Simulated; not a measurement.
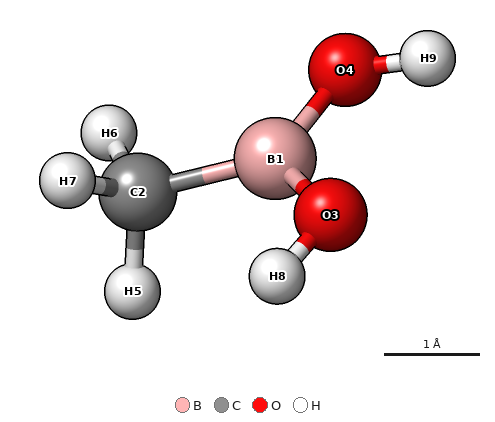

**Figure 1.** The input geometry (ball-and-stick view, seen at a tilt; atoms are numbered from 1 in the order of the input). Bond lengths as drawn: B–C 1.57 Å, B–O 1.36 to 1.37 Å, C–H 1.09 to 1.10 Å and H–O 0.96 Å.

## Single-point calculation of CH5BO2

System: CH5BO2.
Method: RKS r2SCAN0-D4/def2-TZVPP.

The geometry comes from this level: PBE0-D4/def2-TZVP.

The program's output
```
Functional definition: r2SCAN0
  name "r2SCAN0"
  cite "Bursch, Neugebauer, Ehlert & Grimme, J. Chem. Phys. 156, 134105 (2022) doi:10.1063/5.0086040"
  cite "Furness, Kaplan, Ning, Perdew & Sun, J. Phys. Chem. Lett. 11, 8208 (2020) doi:10.1021/acs.jpclett.0c02405"
  cite "Furness, Kaplan, Ning, Perdew & Sun, J. Phys. Chem. Lett. 11, 9248 (2020) doi:10.1021/acs.jpclett.0c03077"
  parent r2scan
  parameter a = 0.25
  parameter k0 = 0.174
  parameter k1 = 0.065
  parameter a1 = 4.9479
  exchange = (1 - a)*r2scan_x(k0 = k0, k1 = k1, a1 = a1) + a*exact_x
  correlation = r2scan_c
946 factors; their error is unknown
mean field evaluation 1: about -5881.7151 eV, gradient 7.2e1 eV
mean field evaluation 2: about -5878.6655 eV, gradient 8.4e1 eV
mean field evaluation 4: about -5890.9166 eV, gradient 2.2e0 eV
mean field evaluation 8: about -5890.9315 eV, gradient 1.8e-1 eV
mean field evaluation 16: about -5890.9370 eV, gradient 3.3e-5 eV
mean field -5890.93702621 eV, -216.4879426926 hartree, gradient 3.3e-5 eV, S^2 0.000000; 0 other end points of the search recorded, 0 dependent functions left out
reference -5890.93703515 eV, -216.4879430211 hartree; 16, 16 occupied and 178, 178 virtual orbitals, 946 factors
Total energy: -5890.97000497 eV, -216.4891546398 hartree
```

This output came from the following input.

The input
```yaml
crystal:
  periodic: [false, false, false]
  atoms:
    - {symbol: B, position_ang: [-0.685740, -0.638254, -0.130131]}
    - {symbol: C, position_ang: [0.616710, -0.873250, 0.716121]}
    - {symbol: O, position_ang: [-1.637722, -1.606447, -0.328931]}
    - {symbol: O, position_ang: [-0.911906, 0.576814, -0.701522]}
    - {symbol: H, position_ang: [0.368083, -1.090499, 1.760325]}
    - {symbol: H, position_ang: [1.273477, -0.003109, 0.703361]}
    - {symbol: H, position_ang: [1.184060, -1.733128, 0.345914]}
    - {symbol: H, position_ang: [-1.427277, -2.440091, 0.094181]}
    - {symbol: H, position_ang: [-1.742759, 0.594623, -1.185925]}
basis:
  gaussian: {orbitals: def2-TZVPP}
hamiltonian: {xc: {name: r2SCAN0}, dispersion: d4}
```

Command:
```bash
dft run in.yaml --threads 8 --pin off --events-out ev --progress --plain --max-ram 19148MiB
```

Key numbers

```csv
quantity,value
outcome,converged
total energy,−5890.9700 eV
mean-field energy,−5890.9370 eV
dispersion energy,−0.0330 eV
SCF solution under orbital rotations,stable
hardware,"8 threads of Arm Neoverse V2, 23 GiB of memory available, shared host"
wall time,1.4 s (CPU time 8.4 s)
peak memory,0.51 GiB
```
